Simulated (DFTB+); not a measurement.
System: Sc, space group P6_3/mmc (No. 194).

Starting cell:
```yaml
crystal:
  lattice:
    - [3.30900, 0.00000, 0.00000]
    - [-1.65450, 2.86568, 0.00000]
    - [0.00000, 0.00000, 5.27330]
  atoms:
    - { symbol: Sc, position: [0.66667, 0.33333, 0.75000] }
    - { symbol: Sc, position: [0.33333, 0.66667, 0.25000] }
```

Method: tight-binding or semiempirical theory, no spin polarisation; energies at scaled volumes of the given cell, shape and fractions fixed, counted from the fit's minimum, third-order Birch-Murnaghan fit (DFTB+ 25.1). Level: GFN1-xTB.

- k mesh: 7×7×4
- occupations: Fermi–Dirac
- smearing width: 0.05 eV
- potentials: the method's own minimal valence basis

Describe the result: the energy against volume. The volume takes the values 23.50, 24.00, 24.50, 25.00, 25.50, 26.00, 26.50 Å³/atom.

A third-order Birch–Murnaghan fit gives V0 = 25.30 Å³/atom, B0 = 42.4 GPa. The energy is 18.64 meV/atom at volume 23.50 Å³/atom and 7.06 meV/atom at 26.50 Å³/atom; the lowest computed point is at volume 25.50 Å³/atom (0.21 meV/atom), in a single well.

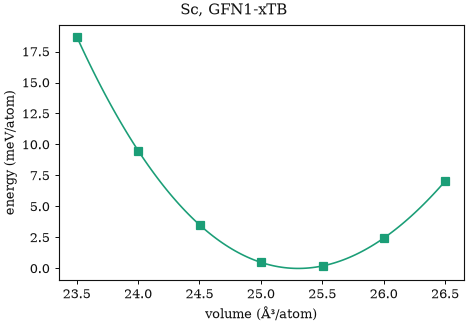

Limits of the calculation: older periodic electrostatics; shape and atomic fractions are frozen while scaling, which makes layered, chain and framework solids too stiff.

Run times: 8 timed runs behind this needed 1.5 to 14 s of wall time each (median 2 s), on one thread of Intel Xeon Platinum 8488C (Sapphire Rapids). Launch command: `dftb+ > dftb.out`. The hosts were shared with other jobs.
